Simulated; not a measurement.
# The vacancy V_Li in Li2O (Fm-3m) at charge +1

One charge state (+1) of a vacancy in Li2O (Fm-3m), run in a cell of 81 host atoms with 1 Li taken out.

Main program and level: unnamed code; plane-wave PAW DFT, PBEsol; relaxation and single points of a defect supercell at fixed charge in a uniform background.

## Step 1: The structure

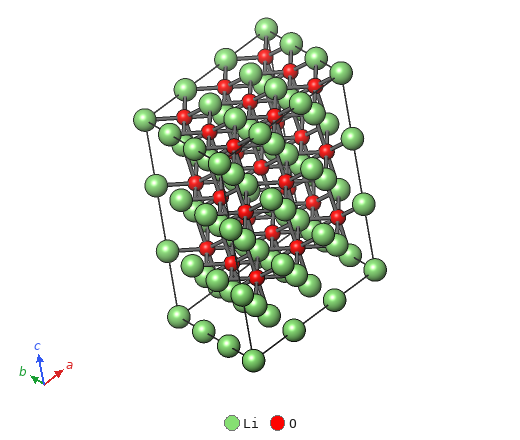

The cell as given, slightly off an axis (lithium green, oxygen red). Bonds to atoms that aren't drawn are left out. Some periodic images of atoms are drawn too.

The cell holds 80 atoms: 53 Li and 27 O. Its edges and angles: a = 9.712 Å, b = 9.712 Å, c = 9.712 Å, α = 60.0°, β = 60.0°, γ = 60.0°. It derives from Li2O (space group Fm-3m). Nearest the centre at fractional (0.250, 0.583, 0.583): O26 at 1.98 Å, O44 at 1.98 Å, O50 at 1.98 Å, O53 at 1.98 Å, Li40 at 2.29 Å, Li16 at 2.29 Å, Li22 at 2.29 Å, Li25 at 2.29 Å. The cell carries charge +1.

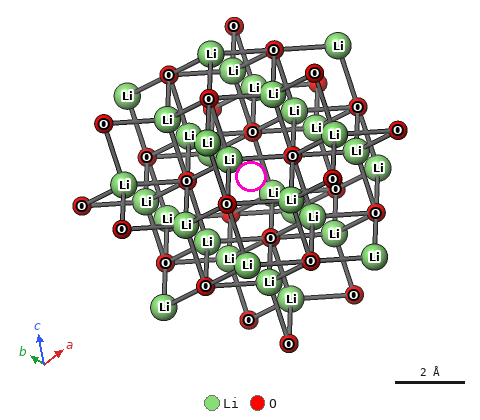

The atoms within 5 Å of the centre. A ring marks the centre wherever it is empty.

The host's dielectric constants go in as inputs: 2.94 for the electrons alone, 7.44 with the ions, from a response run on this crystal (DFPT, PBEsol) at that run's own cell.

The cell's shortest repeat is 9.7 Å.

The run is spin-polarised, with the moment locked to 2 μB.

## Step 2: Relaxation, PBEsol

Each atom starts 0.05 Å or so off its site in a random direction: a symmetric start keeps its symmetry, and would miss off-centre moves and Jahn–Teller distortions. Forces are taken at one point at (¼, ¼, ¼). The cell holds 1 electron fewer than the neutral one, with a uniform background that keeps it neutral on the whole. The moment is locked at 2 μB to get this spin state; other moments, where tried, are runs of their own.

qp1_M2.relax/input.yaml

```yaml
crystal:
  lattice:
    - [0.0, 6.86718926, 6.86718926]
    - [6.86718926, 0.0, 6.86718926]
    - [6.86718926, 6.86718926, 0.0]
  atoms:
    - { symbol: Li, position: [0.25, 0.25, 0.25] }
    - { symbol: Li, position: [0.08333333, 0.08333333, 0.08333333] }
    - { symbol: O, position: [0.0, 0.0, 0.0] }
    - { symbol: Li, position: [0.25, 0.25, 0.58333333] }
    - { symbol: Li, position: [0.08333333, 0.08333333, 0.41666667] }
    - { symbol: O, position: [0.0, 0.0, 0.33333333] }
    - { symbol: Li, position: [0.25, 0.25, 0.91666667] }
    - { symbol: Li, position: [0.08333333, 0.08333333, 0.75] }
    - { symbol: O, position: [0.0, 0.0, 0.66666667] }
    - { symbol: Li, position: [0.25, 0.58333333, 0.25] }
    - { symbol: Li, position: [0.08333333, 0.41666667, 0.08333333] }
    - { symbol: O, position: [0.0, 0.33333333, 0.0] }
    - { symbol: Li, position: [0.08333333, 0.41666667, 0.41666667] }
    - { symbol: O, position: [0.0, 0.33333333, 0.33333333] }
    - { symbol: Li, position: [0.25, 0.58333333, 0.91666667] }
    - { symbol: Li, position: [0.08333333, 0.41666667, 0.75] }
    - { symbol: O, position: [0.0, 0.33333333, 0.66666667] }
    - { symbol: Li, position: [0.25, 0.91666667, 0.25] }
    - { symbol: Li, position: [0.08333333, 0.75, 0.08333333] }
    - { symbol: O, position: [0.0, 0.66666667, 0.0] }
    - { symbol: Li, position: [0.25, 0.91666667, 0.58333333] }
    - { symbol: Li, position: [0.08333333, 0.75, 0.41666667] }
    - { symbol: O, position: [0.0, 0.66666667, 0.33333333] }
    - { symbol: Li, position: [0.25, 0.91666667, 0.91666667] }
    - { symbol: Li, position: [0.08333333, 0.75, 0.75] }
    - { symbol: O, position: [0.0, 0.66666667, 0.66666667] }
    - { symbol: Li, position: [0.58333333, 0.25, 0.25] }
    - { symbol: Li, position: [0.41666667, 0.08333333, 0.08333333] }
    - { symbol: O, position: [0.33333333, 0.0, 0.0] }
    - { symbol: Li, position: [0.58333333, 0.25, 0.58333333] }
    - { symbol: Li, position: [0.41666667, 0.08333333, 0.41666667] }
    - { symbol: O, position: [0.33333333, 0.0, 0.33333333] }
    - { symbol: Li, position: [0.58333333, 0.25, 0.91666667] }
    - { symbol: Li, position: [0.41666667, 0.08333333, 0.75] }
    - { symbol: O, position: [0.33333333, 0.0, 0.66666667] }
    - { symbol: Li, position: [0.58333333, 0.58333333, 0.25] }
    - { symbol: Li, position: [0.41666667, 0.41666667, 0.08333333] }
    - { symbol: O, position: [0.33333333, 0.33333333, 0.0] }
    - { symbol: Li, position: [0.58333333, 0.58333333, 0.58333333] }
    - { symbol: Li, position: [0.41666667, 0.41666667, 0.41666667] }
    - { symbol: O, position: [0.33333333, 0.33333333, 0.33333333] }
    - { symbol: Li, position: [0.58333333, 0.58333333, 0.91666667] }
    - { symbol: Li, position: [0.41666667, 0.41666667, 0.75] }
    - { symbol: O, position: [0.33333333, 0.33333333, 0.66666667] }
    - { symbol: Li, position: [0.58333333, 0.91666667, 0.25] }
    - { symbol: Li, position: [0.41666667, 0.75, 0.08333333] }
    - { symbol: O, position: [0.33333333, 0.66666667, 0.0] }
    - { symbol: Li, position: [0.58333333, 0.91666667, 0.58333333] }
    - { symbol: Li, position: [0.41666667, 0.75, 0.41666667] }
    - { symbol: O, position: [0.33333333, 0.66666667, 0.33333333] }
    - { symbol: Li, position: [0.58333333, 0.91666667, 0.91666667] }
    - { symbol: Li, position: [0.41666667, 0.75, 0.75] }
    - { symbol: O, position: [0.33333333, 0.66666667, 0.66666667] }
    - { symbol: Li, position: [0.91666667, 0.25, 0.25] }
    - { symbol: Li, position: [0.75, 0.08333333, 0.08333333] }
    - { symbol: O, position: [0.66666667, 0.0, 0.0] }
    - { symbol: Li, position: [0.91666667, 0.25, 0.58333333] }
    - { symbol: Li, position: [0.75, 0.08333333, 0.41666667] }
    - { symbol: O, position: [0.66666667, 0.0, 0.33333333] }
    - { symbol: Li, position: [0.91666667, 0.25, 0.91666667] }
    - { symbol: Li, position: [0.75, 0.08333333, 0.75] }
    - { symbol: O, position: [0.66666667, 0.0, 0.66666667] }
    - { symbol: Li, position: [0.91666667, 0.58333333, 0.25] }
    - { symbol: Li, position: [0.75, 0.41666667, 0.08333333] }
    - { symbol: O, position: [0.66666667, 0.33333333, 0.0] }
    - { symbol: Li, position: [0.91666667, 0.58333333, 0.58333333] }
    - { symbol: Li, position: [0.75, 0.41666667, 0.41666667] }
    - { symbol: O, position: [0.66666667, 0.33333333, 0.33333333] }
    - { symbol: Li, position: [0.91666667, 0.58333333, 0.91666667] }
    - { symbol: Li, position: [0.75, 0.41666667, 0.75] }
    - { symbol: O, position: [0.66666667, 0.33333333, 0.66666667] }
    - { symbol: Li, position: [0.91666667, 0.91666667, 0.25] }
    - { symbol: Li, position: [0.75, 0.75, 0.08333333] }
    - { symbol: O, position: [0.66666667, 0.66666667, 0.0] }
    - { symbol: Li, position: [0.91666667, 0.91666667, 0.58333333] }
    - { symbol: Li, position: [0.75, 0.75, 0.41666667] }
    - { symbol: O, position: [0.66666667, 0.66666667, 0.33333333] }
    - { symbol: Li, position: [0.91666667, 0.91666667, 0.91666667] }
    - { symbol: Li, position: [0.75, 0.75, 0.75] }
    - { symbol: O, position: [0.66666667, 0.66666667, 0.66666667] }
  host:
    repeats: [3, 3, 3]
    atoms:
      - { symbol: Li, position: [0.75, 0.75, 0.75] }
      - { symbol: Li, position: [0.25, 0.25, 0.25] }
      - { symbol: O, position: [0.0, 0.0, 0.0] }
total_charge: 1
basis:
  ecutwfc: 420
  xc_grid: 2
hamiltonian:
  xc: pbesol
  pseudopotentials: { kind: paw, paw: { folder: soft_1 }, xc_functional: pbe }
kpoints:
  mp_grid: { grid: [1, 1, 1], shift: [0.25, 0.25, 0.25] }
magnetization:
  spin_polarized: true
  initial_magnetization: 2
  spin_locking: { lock_magnetization: hard }
scf:
  occupations: { method: fixed }
  max_iter: 100
output:
  forces: true
  charged_corrections:
    epsilon: 2.94
    static_epsilon: 7.44
    defect_position: [0.25, 0.583333, 0.583333]
relax:
  f_tol: 0.02
  max_steps: 80
  random_displacement: { amplitude: 0.05, seed: 1685 }
checkpoint:
  write: "../qp1_M2.relax.run"
  compress: false
  write_wavefunctions: true
  write_every: 100000
```

Command:

```bash
dft run input.yaml --threads 4 --pin off --max-ram 7536MiB --backend cpu --events-out ev --progress --plain --runs-dir out
```

Numbers of over 12 decimals in the logs are rounded to 6 here.

Output:

```text
[... repeated set-up lines and file paths are left out, and long positions are rounded to six places ...]
Engine: dft, x86_64-unknown-linux-gnu
Pseudopotentials: kind: paw
Pseudopotential: Li, paw, valence charge 3, recommended cutoff 420 eV (normal), soft_1/Li.paw
Pseudopotential: O, paw, valence charge 6, recommended cutoff 420 eV (normal), soft_1/O.paw
Functional definition: PBEsol
  exchange = pbesol_x
  correlation = pbesol_c
Crystal: 80 atoms, lattice volume = 647.690 Å³
Basis set: ecut = 420 eV, 12627 PW (Γ), exchange–correlation on 144×144×144 points (8 copies of the dense FFT grid, shifted against one another)
Bands: 241, of which v1, the nominal top of the filled ones, is band 160 counted from 1 (159 counted from 0)
Symmetry: 1 space group operations
k-points: 1
Non-local potential: Li, projectors of the file, l = 0: 3, l = 1: 2, l = 2: 1
Non-local potential: O, projectors of the file, l = 0: 2, l = 1: 2, l = 2: 1
PAW form: soft (Blöchl's): semilocal exchange-correlation on the pseudo side does not see the compensation charge
PAW frozen core: O, regenerated for the run's functional, and the local potential with it (the file was generated under x = pbe(κ = 0.804, μ = 0.219515), c = pbe(β = 0.066725))
PAW one-centre angular grid: Li, 110 points (default); XC on 64 Gauss nodes
PAW one-centre angular grid: O, 110 points (default); XC on 64 Gauss nodes
Initial density: superposition of atomic densities (chi_scale 0.1, normalization cell, long waves kept (reshape's long-wave potential 0.16 eV rms))
Starting moments: Σ|m| = 2 μB on 80 of 80 sites
Initial wavefunctions: pseudopotential atomic-orbital guess
Functional: x = pbesol(κ = 0.804, μ = 0.123457), c = pbesol(β = 0.046)
SCF iter   1: F=—  HF=-25981.935262 eV  |F-HF|=—  |Δ(HF+E_count)|=         —  Δρ=3.91e-2 (↑2.31e-2 ↓3.91e-2)  dr2=2.14e1  dr2_m=1.15e0  M=2.000 μB ∫|m|=2.044 μB  β_m=0.30  ethr=3.10e-3  ⟨swp⟩=4.0  Hψ=1478  notcnv=0  defer=148
preconditioner: auto → Resta (q_TF=auto, 2.426 Å⁻¹)  ε∞=2.9  [insulator: Δε(μ)=0.144 eV  Ē_g=15.458 eV  n_scr=168 (ndim 8)  ℏωp=21.3 eV  f_vac=0.000  ε∞_Penn≈2.9]
spin=Collinear: Resta preconditioning applied to the charge; magnetization (m = ρ↑ − ρ↓) channel mixes plain (no charge-response kernel on spin).
SCF iter   2: F=—  HF=-25980.913987 eV  |F-HF|=—  |Δ(HF+E_count)|=    1.02e0  Δρ=3.26e-2 (↑1.87e-2 ↓3.26e-2)  dr2=1.50e1  dr2_m=9.06e-1  M=2.000 μB ∫|m|=2.049 μB  β_m=0.38  ethr=3.10e-3  ⟨swp⟩=2.0  Hψ=518  notcnv=0  defer=156
SCF iter   3: F=—  HF=-25981.936711 eV  |F-HF|=—  |Δ(HF+E_count)|=    1.02e0  Δρ=2.80e-2 (↑1.47e-2 ↓2.80e-2)  dr2=1.12e1  dr2_m=6.53e-1  M=2.000 μB ∫|m|=2.095 μB  β_m=0.38  ethr=3.10e-3  ⟨swp⟩=2.0  Hψ=718  notcnv=0  defer=156
SCF iter   4: F=—  HF=-25982.166819 eV  |F-HF|=—  |Δ(HF+E_count)|=   2.30e-1  Δρ=2.08e-2 (↑6.37e-3 ↓2.08e-2)  dr2=5.79e0  dr2_m=4.23e-1  M=2.000 μB ∫|m|=2.186 μB  β_m=0.36  ethr=3.10e-3  ⟨swp⟩=2.0  Hψ=550  notcnv=0  defer=156
SCF iter   5: F=—  HF=-25981.651948 eV  |F-HF|=—  |Δ(HF+E_count)|=   5.15e-1  Δρ=1.38e-2 (↑3.64e-3 ↓1.38e-2)  dr2=2.41e0  dr2_m=2.68e-1  M=2.000 μB ∫|m|=2.203 μB  β_m=0.62  ethr=1.81e-3  ⟨swp⟩=1.5  Hψ=580  notcnv=0  defer=155
SCF iter   6: F=—  HF=-25982.479310 eV  |F-HF|=—  |Δ(HF+E_count)|=   8.27e-1  Δρ=2.60e-2 (↑6.10e-3 ↓2.60e-2)  dr2=8.09e0  dr2_m=7.18e-1  M=2.000 μB ∫|m|=2.296 μB  β_m=0.46  ethr=7.52e-4  ⟨swp⟩=3.0  Hψ=507  notcnv=0  defer=156  recentre
SCF iter   7: F=—  HF=-25981.697105 eV  |F-HF|=—  |Δ(HF+E_count)|=   7.82e-1  Δρ=1.55e-2 (↑2.32e-3 ↓1.55e-2)  dr2=2.90e0  dr2_m=3.05e-1  M=2.000 μB ∫|m|=2.213 μB  β_m=0.31  ethr=7.52e-4  ⟨swp⟩=2.0  Hψ=672  notcnv=0  defer=156
SCF iter   8: F=—  HF=-25981.562752 eV  |F-HF|=—  |Δ(HF+E_count)|=   1.34e-1  Δρ=7.47e-3 (↑1.06e-3 ↓7.47e-3)  dr2=6.13e-1  dr2_m=8.43e-2  M=2.000 μB ∫|m|=2.206 μB  β_m=0.44  ethr=7.52e-4  ⟨swp⟩=1.5  Hψ=416  notcnv=0  defer=152
SCF iter   9: F=—  HF=-25981.524249 eV  |F-HF|=—  |Δ(HF+E_count)|=   3.85e-2  Δρ=2.95e-3 (↑1.15e-3 ↓2.95e-3)  dr2=6.49e-2  dr2_m=1.33e-2  M=2.000 μB ∫|m|=2.211 μB  β_m=0.48  ethr=1.92e-4  ⟨swp⟩=2.0  Hψ=387  notcnv=0  defer=158
SCF iter  10: F=—  HF=-25981.529108 eV  |F-HF|=—  |Δ(HF+E_count)|=   4.86e-3  Δρ=3.14e-3 (↑6.54e-4 ↓3.14e-3)  dr2=7.53e-2  dr2_m=1.32e-2  M=2.000 μB ∫|m|=2.223 μB  β_m=0.49  ethr=2.03e-5  ⟨swp⟩=2.0  Hψ=540  notcnv=0  defer=158
SCF iter  11: F=—  HF=-25981.528648 eV  |F-HF|=—  |Δ(HF+E_count)|=   4.60e-4  Δρ=1.90e-3 (↑3.61e-4 ↓1.90e-3)  dr2=3.29e-2  dr2_m=4.90e-3  M=2.000 μB ∫|m|=2.224 μB  β_m=0.41  ethr=2.03e-5  ⟨swp⟩=2.0  Hψ=416  notcnv=0  defer=158
SCF iter  12: F=—  HF=-25981.528880 eV  |F-HF|=—  |Δ(HF+E_count)|=   2.32e-4  Δρ=1.28e-3 (↑2.52e-4 ↓1.28e-3)  dr2=1.18e-2  dr2_m=2.37e-3  M=2.000 μB ∫|m|=2.228 μB  β_m=0.34  ethr=1.03e-5  ⟨swp⟩=1.5  Hψ=415  notcnv=0  defer=153
SCF iter  13: F=—  HF=-25981.528845 eV  |F-HF|=—  |Δ(HF+E_count)|=   3.51e-5  Δρ=9.57e-4 (↑2.22e-4 ↓9.57e-4)  dr2=7.05e-3  dr2_m=1.35e-3  M=2.000 μB ∫|m|=2.229 μB  β_m=0.37  ethr=3.69e-6  ⟨swp⟩=1.0  Hψ=330  notcnv=0  defer=152
SCF iter  14: F=—  HF=-25981.529453 eV  |F-HF|=—  |Δ(HF+E_count)|=   6.08e-4  Δρ=6.89e-4 (↑9.01e-5 ↓6.89e-4)  dr2=3.39e-3  dr2_m=7.39e-4  M=2.000 μB ∫|m|=2.231 μB  β_m=0.39  ethr=2.20e-6  ⟨swp⟩=1.5  Hψ=486  notcnv=0  defer=152
[...]
SCF 1 converged in 22 iterations: F = -25981.529405 eV  dr2 = 5.33e-7
  greatest PAW one-centre occupation: 1.000 electrons in one spin orbital (limit 2), on the Li atom at site 74 (counted from 0), in its partial waves of l = 0
relax step   1: F+E_penalty+E_count = -25981.52940533 eV  Δ(F+E_penalty+E_count) = +0.000e0 eV  max|allowed force component| = 8.434e-1 eV/Å  Δτ_max = 0.0000 Å  (22 SCF iters, dr2 threshold 1.00e-5 eV, accepted)
[...]
relax step   2: F+E_penalty+E_count = -25982.24351812 eV  Δ(F+E_penalty+E_count) = -7.141e-1 eV  max|allowed force component| = 5.866e-1 eV/Å  Δτ_max = 0.0975 Å  (12 SCF iters, dr2 threshold 4.45e-5 eV, accepted)
relax step   3: F+E_penalty+E_count = -25982.79382407 eV  Δ(F+E_penalty+E_count) = -5.503e-1 eV  max|allowed force component| = 1.010e-1 eV/Å  Δτ_max = 0.2000 Å  (13 SCF iters, dr2 threshold 2.15e-5 eV, accepted)
relax step   4: F+E_penalty+E_count = -25982.81015882 eV  Δ(F+E_penalty+E_count) = -1.633e-2 eV  max|allowed force component| = 2.302e-2 eV/Å  Δτ_max = 0.0243 Å  (12 SCF iters, dr2 threshold 6.38e-7 eV, accepted)
[...]
relax step   5: F+E_penalty+E_count = -25982.81059270 eV  Δ(F+E_penalty+E_count) = -4.339e-4 eV  max|allowed force component| = 9.680e-3 eV/Å  Δτ_max = 0.0057 Å  (13 SCF iters, accepted)
NSCF: frozen V_eff on 1 k-points
the band table was solved once a step of the walk had ended and its energy, with any forces and stress, was formed, with the checks that follow a solve (2342 applications of the Hamiltonian). They found nothing against the state; [...]
SCF converged after 13 iterations
Stability checked in part: among states of this total moment the steps that led to this state did not find it unstable. No probe was made; neither looks for a lower state of another moment (fixed_total_moment; see scf.lower_state_search)
Magnetization: 2.0000 μB (161.0000 up, 159.0000 down)
Absolute magnetization: 2.2524 μB (∫|ρ↑−ρ↓|, with the PAW one-centre terms)
Spin contamination: 0.0020 ħ² per cell (⟨S²⟩ above its minimum at these occupations)
Per-site moments (μB) at R_I (Å): [(-0.00013485, 0.810004), (-0.00039842, 0.816330), (0.048759, 0.807108), [... 77 left out ...]
Free energy (F): -25982.810593 eV
Harris-Foulkes:  -25982.810593 eV  (|F-HF|=1.22e-9)
Internal energy: -25982.810593 eV  (E = F + TS)
E sigma→0 (E₀):  -25982.810593 eV
Fermi energy:    2.675806 (↑ 2.675806, ↓ 2.630832) eV
--- Per-component energies (eV) ---
  E_band       = -4573.465721
  E_kinetic    = 5490.775181
  E_local      = -15516.710540  (includes V_loc(G=0)·N_el)
  E_nonlocal   = 407.322713
  E_hartree    = 5103.185955
  E_xc         = -2420.942690
  E_vxc        = -3116.176141  (∫ρ·V_xc dr)
  E_paw        = -5438.989336  (= ΣΔE_a)
  E_vpaw       = -2045.085388  (= ΣTr[D̂ρ^β])
  E_aug_tail   = 0.036483  (compensation charges beyond the density's cutoff)
  E_ewald      = -13608.441134
  E_core_change = 0.952774  (= ΣΔE_core)
  E_smearing   = -0.000000  (= −TS)
  E_closure    = 0.000000  (closes the sum)
  E_deformation_potential = 17.503003  (in the stress; not in F)
  Σ components = -25982.810593   (vs F -25982.810593, Δ=0.00e0)
--- Forces (eV/Å), atoms counted from 1 ---
  atom   1  Li     0.00514096     0.00658573     0.00373652
  atom   2  Li    -0.00740767    -0.00565817    -0.00415660
  [... 13 atoms left out ...]
  atom  16  Li    -0.00506731    -0.00292935    -0.00339726
  [... 5 atoms left out ...]
  atom  22  Li    -0.00427545    -0.00257846    -0.00184608
  [... 2 atoms left out ...]
  atom  25  Li    -0.00591211    -0.00466897    -0.00319444
  atom  26  O      0.00125071    -0.00054534     0.00001945
  [... 13 atoms left out ...]
  atom  40  Li    -0.00577826    -0.00360900    -0.00168627
  [... 2 atoms left out ...]
  atom  43  Li    -0.00614560    -0.00967948    -0.00391169
  atom  44  O      0.00191339     0.00222590     0.00178675
  [... 4 atoms left out ...]
  atom  49  Li    -0.00502469    -0.00434425    -0.00245011
  atom  50  O      0.00071169     0.00043965     0.00029471
  [... 2 atoms left out ...]
  atom  53  O     -0.00026898     0.00161625     0.00021876
  [... 27 atoms left out ...]
  max |Σ_I F_I| component: 3.80e-6 eV/Å
--- Charged-cell corrections in eV (Makov–Payne, q = +1.000 e, ε = 7.440) ---
  F (periodic)     = -25982.810593  (uncorrected; the corrections below are reported, never added to it)
  E_corr1          = +0.323047  (monopole, q²α_M/2εL)
  F Makov-Payne    = -25982.487545  (F + E_corr1; no measured alignment; for a localised charge, not one spread in a band: unchecked)
  no potential alignment in this run, which stands beside a crystal: run the host's input off dft write-host-input, and read the two finished runs by dft place-levels (neither reads a slab, a wire or a sheet, whose cell leaves a vacuum)
--- Band table (eV) ---
  k-point 0 ↑: bands = ["-39.3741", "-39.3332", "-39.3199", "-39.3196", [... 233 left out ...] "16.1020", "16.1029", "16.1114", "16.2205"]
  k-point 0 ↓: bands = ["-39.3758", "-39.3350", "-39.3216", "-39.3213", [... 233 left out ...] "16.1246", "16.1254", "16.1357", "16.2412"]
--- Relaxed structure (5 steps of the walk, 5 accepted, 0 SCFs on fresh bases) ---
  F+E_penalty+E_count = -25982.81059270 eV   max|allowed force component| = 9.680e-3 eV/Å
  atoms:
    - { symbol: Li, position: [0.248124, 0.250601, 0.251541] }
    - { symbol: Li, position: [0.082731, 0.083314, 0.084376] }
    [... 13 atoms left out ...]
    - { symbol: Li, position: [0.098705, 0.431040, 0.735498] }
    [... 5 atoms left out ...]
    - { symbol: Li, position: [0.098622, 0.734523, 0.431997] }
    [... 2 atoms left out ...]
    - { symbol: Li, position: [0.100279, 0.733005, 0.734113] }
    - { symbol: O, position: [-0.014835, 0.671270, 0.672294] }
    [... 13 atoms left out ...]
    - { symbol: Li, position: [0.402039, 0.431077, 0.432148] }
    [... 2 atoms left out ...]
    - { symbol: Li, position: [0.400826, 0.432475, 0.734238] }
    - { symbol: O, position: [0.338953, 0.317455, 0.672305] }
    [... 4 atoms left out ...]
    - { symbol: Li, position: [0.400588, 0.732925, 0.433769] }
    - { symbol: O, position: [0.338938, 0.671280, 0.318491] }
    [... 2 atoms left out ...]
    - { symbol: O, position: [0.339118, 0.671438, 0.672501] }
    [... 27 atoms left out ...]
```

It took 73 s on 4 threads of Intel Xeon 6975P-C (Granite Rapids), shared host; peak memory 2.1 GiB.

(Part 1 of 2 ends here.)

[Logs are printed without paths, hosts, clocks, repeated set-up lines and the standing remarks that a program may print on its own settings, such as how far it seeks lower states.]

[Hosts, paths, dates, database ids (printed as entryN), source tags and the programs' standing remarks are cut or masked in the printed files.]

[A defect's name tells the site on which it was built; relaxed atoms can leave that site.]

[For some hosts the program warned that the k-mesh of the response run may be too coarse for force constants and the static dielectric constant; such warnings are not shown here.]
